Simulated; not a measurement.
TlSn

Input file:

```
crystal:
  lattice:
    - [3.650877164, 0.0, 0.0]
    - [0.0, 3.650877164, 0.0]
    - [0.0, 0.0, 4.375]
  atoms:
    - { symbol: Tl, position: [0.0, 0.0, 0.0] }
    - { symbol: Sn, position: [0.5, 0.5, 0.5] }
kpoints:
  mp_grid: { grid: [9, 9, 8] }
scf:
  occupations: { method: fermi_dirac, width: 0.08 }
hamiltonian:
  xc: lda
  pseudopotentials: { kind: paw }
output:
  forces: true
  stress: true
  eigenvalues: true
  efg: { contact_densities: true }
  write_density: true
  write_potential: true
  elf: true
  volumetric_format: npy
```

Launched as:

```sh
dft run input.yaml --threads 1 --pin off --max-ram 3072MiB --backend cpu --events-out ev --progress --plain --runs-dir out
```

Below, planes, directions and counts refer to the conventional cell (a = 3.65 Å, b = 3.65 Å, c = 4.38 Å, α = 90.00°, β = 90.00°, γ = 90.00°).

Space group P4/mmm; changed on purpose from its base cell (equal xx and yy strain of +1 %, PAW files); computed pressure about −4 GPa in this cell; computed without spin polarisation.

Theory: DFT, LDA, PAW with the program's default frozen-core files, scalar-relativistic.

### Predict the valence pseudo-density and electron localisation function between the atoms.

Tl–Sn (3.38 Å): ρ is about 0.13 e/Å³ halfway; the ELF is about 0.25 at the midpoint; no shared electron pair shows on this line.

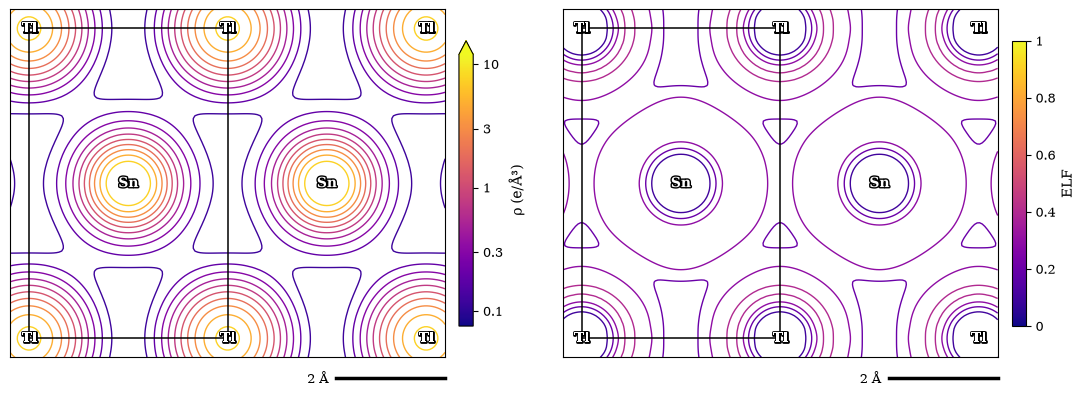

Computed valence pseudo-density and electron localisation function on the (011̄) plane of the conventional cell, in this order. 

In a PAW calculation such maps are meaningful between the atoms, not at the nuclei.

Time and hardware: the run behind this (2 atoms in its input) needed 4.5 s of wall time on one thread of Intel Xeon 6975P-C (Granite Rapids), with a peak memory of 0.46 GiB. The host was shared, so the time is rough. The program was a development build.
